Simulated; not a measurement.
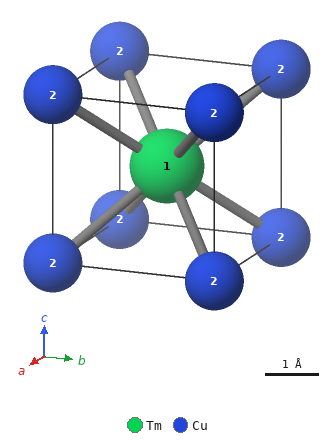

Figure 1. The input geometry (ball-and-stick view of the cell of the calculation, seen slightly off an axis; atoms are numbered from 1 in the order of the input).

**Run report: TmCu, single-point calculation**

TmCu (2 atoms in the cell), computed with DFT, LDA, PAW with the program's default frozen-core files, scalar-relativistic, no spin polarisation.

The structure derives from a Materials Project entry. Its volume is 0.96 times that of the source entry. It belongs to a series of runs on one base structure; here: volume scaled by 0.96, no spin polarisation, PAW files. Figures and captions count atoms from 1; the log counts them from 0 in places.

**The input**
```yaml
crystal:
  lattice:
    - [3.3387449142, 0.0, 0.0]
    - [0.0, 3.3387449142, 0.0]
    - [0.0, 0.0, 3.3387449142]
  atoms:
    - { symbol: Tm, position: [0.5, 0.5, 0.5] }
    - { symbol: Cu, position: [0.0, 0.0, 0.0] }
kpoints:
  mp_grid: { grid: [10, 10, 10] }
scf:
  occupations: { method: fermi_dirac, width: 0.08 }
hamiltonian:
  xc: lda
  pseudopotentials: { kind: paw }
output:
  forces: true
  stress: true
  eigenvalues: true
  write_density: true
  write_potential: true
  elf: true
  volumetric_format: npy
```

Hardware: 1 thread of Arm Neoverse V1, 24 GiB of memory available, shared host.

Command:
```bash
dft run input.yaml --threads 1 --pin off --max-ram 3072MiB --backend cpu --events-out ev --progress --plain --runs-dir out
```

**Output**
```
Engine: dft, aarch64-unknown-linux-gnu
Pseudopotentials: kind: paw
Pseudopotential: Tm, paw, valence charge 23, recommended cutoff 420 eV (normal), Tm.paw
Pseudopotential: Cu, paw, valence charge 19, recommended cutoff 420 eV (normal), Cu.paw
Functional definition: SPW92
  exchange = slater_x
  correlation = pw_c
Crystal: 2 atoms, lattice volume = 37.218 Å³
Basis set: ecut = 420 eV, 739 PW (Γ)
Bands: 26, of which v1, the nominal top of the filled ones, is band 21 counted from 1 (20 counted from 0)
Symmetry: 48 space group operations
Space group: Pm-3m (ITA 221), of the structure as read, at distance tolerance 3.3e-5 Å
k-points: 56 of 1000
Non-local potential: Tm, projectors of the file, l = 0: 3, l = 1: 2, l = 2: 2, l = 3: 3
Non-local potential: Cu, projectors of the file, l = 0: 3, l = 1: 2, l = 2: 3, l = 3: 1
PAW form: soft (Blöchl's): semilocal exchange-correlation on the pseudo side does not see the compensation charge
PAW frozen core: Tm, regenerated for the run's functional, and the local potential with it (the file was generated under x = pbe(κ = 0.804, μ = 0.2195149727645171), c = pbe(β = 0.06672455060314922))
PAW frozen core: Cu, regenerated for the run's functional, and the local potential with it (the file was generated under x = pbe(κ = 0.804, μ = 0.2195149727645171), c = pbe(β = 0.06672455060314922))
PAW one-centre angular grid: Tm, 590 points (default); XC on 64 Gauss nodes
PAW one-centre angular grid: Cu, 590 points (default); XC on 64 Gauss nodes
Initial density: superposition of atomic densities (neutral atoms: chi_scale 0, normalization atom), corrected by the library's trained network
Initial wavefunctions: pseudopotential atomic-orbital guess
Functional: x = slater, c = lda
SCF iter   1: F=—  HF=-19238.239749 eV  |F-HF|=—  |Δ(HF+E_count)|=         —  Δρ=2.01e-2  dr2=9.28e-2  ethr=1.77e-3  ⟨swp⟩=5.1  Hψ=6873  notcnv=0
preconditioner: auto → Kerker (q_TF=auto, 2.784 Å⁻¹)  [metal: Δε(μ)=0.010 eV  Ē_g=8.756 eV  σ=0.080 eV  W_gap=0.03  n_scr=18 (ndim 8)  ℏωp=34.4 eV  f_vac=0.000  D(μ)=9.95/eV (n_scr^D=202)]
SCF iter   2: F=—  HF=-19238.231078 eV  |F-HF|=—  |Δ(HF+E_count)|=   8.67e-3  Δρ=6.23e-3  dr2=8.13e-3  ethr=2.21e-4  ⟨swp⟩=2.1  Hψ=3102  notcnv=0
SCF iter   3: F=—  HF=-19238.230139 eV  |F-HF|=—  |Δ(HF+E_count)|=   9.39e-4  Δρ=3.31e-3  dr2=2.35e-3  ethr=1.94e-5  ⟨swp⟩=1.9  Hψ=2114  notcnv=0
SCF iter   4: F=—  HF=-19238.230060 eV  |F-HF|=—  |Δ(HF+E_count)|=   7.99e-5  Δρ=7.26e-4  dr2=1.37e-4  ethr=5.60e-6  ⟨swp⟩=1.9  Hψ=1891  notcnv=0
SCF iter   5: F=—  HF=-19238.230030 eV  |F-HF|=—  |Δ(HF+E_count)|=   3.01e-5  Δρ=3.45e-4  dr2=4.31e-5  ethr=3.27e-7  ⟨swp⟩=2.0  Hψ=2294  notcnv=0
SCF iter   6: F=—  HF=-19238.230047 eV  |F-HF|=—  |Δ(HF+E_count)|=   1.73e-5  Δρ=6.21e-5  dr2=1.66e-6  ethr=1.03e-7  ⟨swp⟩=2.1  Hψ=2538  notcnv=0
SCF iter   7: F=—  HF=-19238.230047 eV  |F-HF|=—  |Δ(HF+E_count)|=   6.30e-7  Δρ=5.08e-5  dr2=8.56e-7  ethr=3.95e-9  ⟨swp⟩=2.7  Hψ=2680  notcnv=0
SCF iter   8: F=—  HF=-19238.230047 eV  |F-HF|=—  |Δ(HF+E_count)|=   1.60e-7  Δρ=7.84e-6  dr2=1.12e-8  ethr=2.38e-10  ⟨swp⟩=10.4  Hψ=13920  notcnv=0
SCF iter   9: F=-19238.230047 eV  HF=-19238.230047 eV  |F-HF|=1.26e-9  |Δ(HF+E_count)|=   2.96e-8  Δρ=5.16e-6  dr2=5.14e-9  ethr=2.68e-11  ⟨swp⟩=9.5  Hψ=10971  notcnv=0
SCF 1 converged in 9 iterations: F = -19238.230047 eV  dr2 = 5.14e-9
  greatest PAW one-centre occupation: 1.000 electrons in one spin orbital (limit 2), on the Cu atom at site 1 (counted from 0), in its partial waves of l = 0
SCF converged after 9 iterations
Free energy (F): -19238.230047 eV
Harris-Foulkes:  -19238.230047 eV  (|F-HF|=1.26e-9)
Internal energy: -19237.976551 eV  (E = F + TS)
E sigma→0 (E₀):  -19238.103299 eV
Entropy (-TS):   -0.253496 eV (-126.748 meV/atom)
Fermi energy:    15.158368 eV
--- Per-component energies (eV) ---
  E_band       = -286.429878
  E_kinetic    = 660.579646
  E_local      = -9883.475059  (includes V_loc(G=0)·N_el)
  E_nonlocal   = 1889.546296
  E_hartree    = 4231.917460
  E_xc         = -256.204629
  E_vxc        = -313.746767  (∫ρ·V_xc dr)
  E_paw        = -8925.936311  (= ΣΔE_a)
  E_vpaw       = -1103.173565  (= ΣTr[D̂ρ^β])
  E_aug_tail   = 0.000213  (compensation charges beyond the density's cutoff)
  E_ewald      = -6956.881600
  E_core_change = 2.477434  (= ΣΔE_core)
  E_smearing   = -0.253496  (= −TS)
  E_closure    = 0.000000  (closes the sum)
  Σ components = -19238.230047   (vs F -19238.230047, Δ=0.00e0)
--- Forces (eV/Å), atoms counted from 1 ---
  atom   1  Tm     0.00000000     0.00000000    -0.00000000
  atom   2  Cu     0.00000000     0.00000000     0.00000000
  max |Σ_I F_I| component: 3.37e-29 eV/Å
--- Stress (GPa, compression-positive) ---
       -0.271845       0.000000       0.000000
        0.000000      -0.271845       0.000000
        0.000000       0.000000      -0.271845
  P = ⅓ Tr σ = -0.2718 GPa (-2.718 kbar)
--- Band table (eV; the first three rows and the last of 56) ---
  k-point 0: bands = ["-96.8862", "-54.6958", "-54.6958", "-54.6958", "-34.3519", "-7.4977", "-7.4977", "-7.4977", "8.1559", "11.3813", "11.3813", "12.1977", "12.1977", "12.1977", "14.8760", "14.8760", "14.8760", "14.9021", "14.9021", "14.9021", "14.9715", "16.6710", "16.6710", "22.3295", "22.3295", "22.3295"]
  k-point 1: bands = ["-96.8862", "-54.6960", "-54.6958", "-54.6958", "-34.3492", "-7.5587", "-7.4928", "-7.4928", "8.3522", "11.4117", "11.4387", "12.1885", "12.1885", "12.2015", "14.8770", "14.8824", "14.8824", "14.8840", "14.9108", "14.9108", "14.9749", "16.6510", "16.6688", "21.0046", "21.0046", "21.8533"]
  k-point 2: bands = ["-96.8862", "-54.6964", "-54.6958", "-54.6958", "-34.3420", "-7.7147", "-7.4799", "-7.4799", "8.9119", "11.4932", "11.5842", "12.1653", "12.1653", "12.2115", "14.8364", "14.8799", "14.8989", "14.8989", "14.9363", "14.9363", "14.9838", "16.3433", "16.6624", "19.8395", "19.8395", "21.3365"]
  k-point 55: bands = ["-96.8860", "-54.6973", "-54.6973", "-54.6973", "-34.2686", "-7.9241", "-7.9241", "-7.9241", "11.9591", "11.9591", "11.9591", "12.5189", "12.5189", "13.9061", "13.9061", "13.9061", "14.5254", "14.9002", "14.9002", "14.9002", "14.9757", "14.9757", "14.9757", "17.8095", "23.1044", "23.1044"]
```

**File rho_z.tsv**
```
# z_ang	rho[e/angstrom^3]
# format = dft-planar-average/11
# lattice	3.338744914	0.000000000	0.000000000
# lattice	0.000000000	3.338744914	0.000000000
# lattice	0.000000000	0.000000000	3.338744914
# sites	2
# site	69	1.669372457	1.669372457	1.669372457
# site	29	0.000000000	0.000000000	0.000000000
0.000000	2.445003e0
0.139114	2.099595e0
0.278229	1.381715e0
0.417343	7.828990e-1
0.556457	4.560830e-1
0.695572	3.274819e-1
0.834686	3.216288e-1
0.973801	4.112786e-1
1.112915	6.057781e-1
1.252029	9.608503e-1
1.391144	1.532694e0
1.530258	2.188865e0
1.669372	2.501137e0
1.808487	2.188865e0
1.947601	1.532694e0
2.086716	9.608503e-1
2.225830	6.057781e-1
2.364944	4.112786e-1
2.504059	3.216288e-1
2.643173	3.274819e-1
2.782287	4.560830e-1
2.921402	7.828990e-1
3.060516	1.381715e0
3.199631	2.099595e0
```

**File v_z.tsv**
```
# z_ang	v_es[eV]	v_tot[eV]
# format = dft-planar-average/11
# xc	lda
# density_cutoff_ev	1680
# datasets	Tm=:simpson_from_first_knot:soft:shift=-2652944	Cu=:simpson_from_first_knot:soft:shift=-2679975
# lattice	3.338744914	0.000000000	0.000000000
# lattice	0.000000000	3.338744914	0.000000000
# lattice	0.000000000	0.000000000	3.338744914
# sites	2
# site	69	1.669372457	1.669372457	1.669372457
# site	29	0.000000000	0.000000000	0.000000000
0.000000	7.085235e0	-4.391050e0
0.139114	7.308891e0	-4.073237e0
0.278229	7.975321e0	-3.165555e0
0.417343	9.036065e0	-1.816521e0
0.556457	1.024863e1	-3.756707e-1
0.695572	1.096973e1	4.327640e-1
0.834686	1.057079e1	-6.127717e-2
0.973801	8.969645e0	-1.934960e0
1.112915	6.659022e0	-4.640000e0
1.252029	4.251058e0	-7.465980e0
1.391144	2.178697e0	-9.879842e0
1.530258	7.826644e-1	-1.148392e1
1.669372	2.891716e-1	-1.204474e1
1.808487	7.826644e-1	-1.148392e1
1.947601	2.178697e0	-9.879842e0
2.086716	4.251058e0	-7.465980e0
2.225830	6.659022e0	-4.640000e0
2.364944	8.969645e0	-1.934960e0
2.504059	1.057079e1	-6.127717e-2
2.643173	1.096973e1	4.327640e-1
2.782287	1.024863e1	-3.756707e-1
2.921402	9.036065e0	-1.816521e0
3.060516	7.975321e0	-3.165555e0
3.199631	7.308891e0	-4.073237e0
```

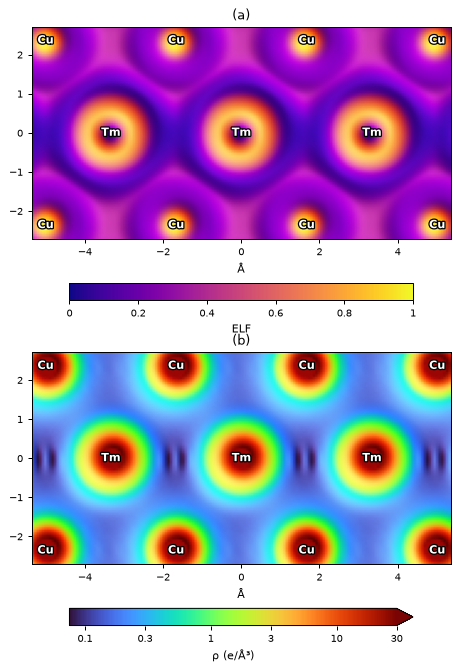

Figure 2. (a) ELF; (b) valence electron density on the (110) plane of the conventional cell. The section cuts through Tm and Cu sites. Tm–Cu (2.89 Å): ρ is about 0.19 e/Å³ halfway; the ELF is about 0.15 at the midpoint (no shared electron pair). Away from the nuclei the density in this plane falls to 0.08 e/Å³ at its lowest. The strong features right at Tm and Cu lie inside the PAW spheres (semicore, d or f shells) and say nothing about bonding. Core electrons are frozen (PAW), so the fields are smoothed inside the atomic spheres.

**Summary**

```csv
quantity,value
outcome,converged
space group (tolerance 0.01 Å),Pm-3m (221)
electrons treated,42
free energy,−19238.2300 eV
Fermi energy,15.158 eV
pressure,−0.27 GPa
largest force (length of the vector),under 0.001 eV/Å
wall time,5.4 s
peak memory,0.35 GiB
```

The f shell of Tm is treated without spin polarisation, U or localised f states, so volume, moduli and energies can differ much from those of the real material.
